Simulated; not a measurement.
# Light absorbed by a sheet of CdCl₂

A sheet of CdCl₂, a = 4.075 Å in the plane. Its cell was built from a single layer of ZnCl₂, with all Zn replaced by Cd. The run used PBE, for independent particles, on a mesh of 14 × 14 × 1 k-points, with Gaussian lines of 0.25 eV full width. The curve is for a free sheet in a vacuum, with light falling on it at a right angle.

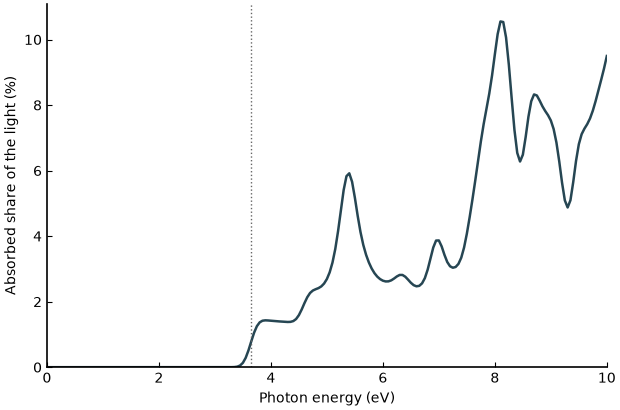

The dotted line marks the smallest vertical gap on the mesh, 3.65 eV. In the range drawn absorption is strongest at 8.1 eV, where the sheet takes up 10.6 % of the light. The first maximum lies at 5.4 eV with 5.9 %. At 5 eV it absorbs 2.7 %.

The attraction between electron and hole, which binds excitons especially strongly in sheets, is left out. Local fields are left out too. PBE as a rule gives too small a gap, which the missing attraction, strong in sheets, offsets in part. Whether the sheet is stable in this form isn't tested.

Unless a measurement is named, the values are calculated.

Cost of the run (SCF and optical response, PBE, CdCl2, 3 atoms, k-mesh 6×6×1, cutoff 420 eV, dense mesh 14×14×1): 23 s of wall time on 4 threads of Intel Xeon Platinum 8488C (Sapphire Rapids), shared host.
